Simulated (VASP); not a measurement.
# Density of states of Ti₅Si₃

Ti₅Si₃ in the hexagonal space group P6₃/mcm; a = 7.344 Å and c = 5.010 Å. An LDA calculation by VASP (5 × 5 × 7 k-points). The cell was relaxed with LDA. Zero is the Fermi level.

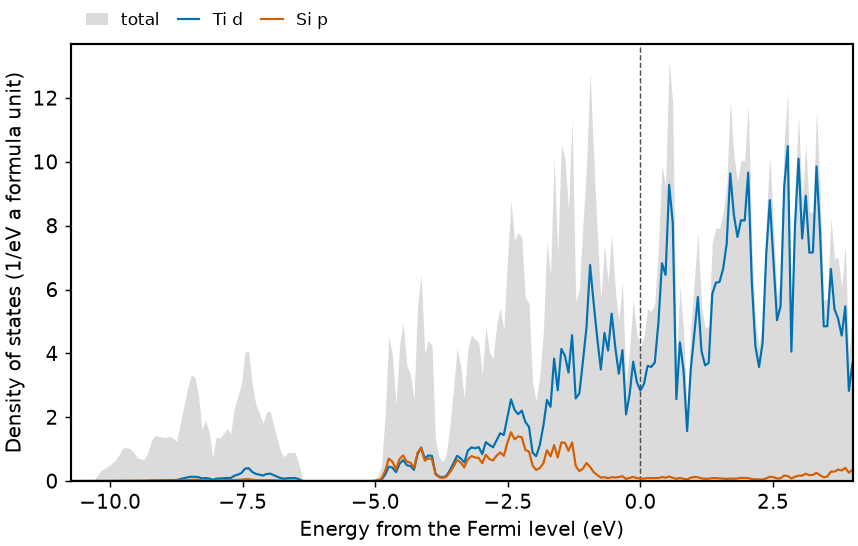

The density of states at the Fermi level is 4.3 per eV and formula unit; within 0.3 eV of it the states are mostly Ti d (about 65 %). From about −5.0 eV up to zero the filled states follow one another without a break and hold 26 electrons a formula unit; taken together they are mainly Ti d (about 40 %). The next group, from −10.2 to −6.4 eV, holds 6 electrons: mainly Si s (about 35 %). The run's other 40 electrons a formula unit lie deeper. The curves by orbital and the shares of the total count only what lies inside spheres round the atoms; the rest lies between them.

Run time: 65 s on 8 MPI ranks of Intel Xeon 6975P-C (Granite Rapids), shared host (VASP, SCF and DOS, LDA, Ti5Si3, 16 atoms, k-mesh 5×5×7, cutoff 400 eV).
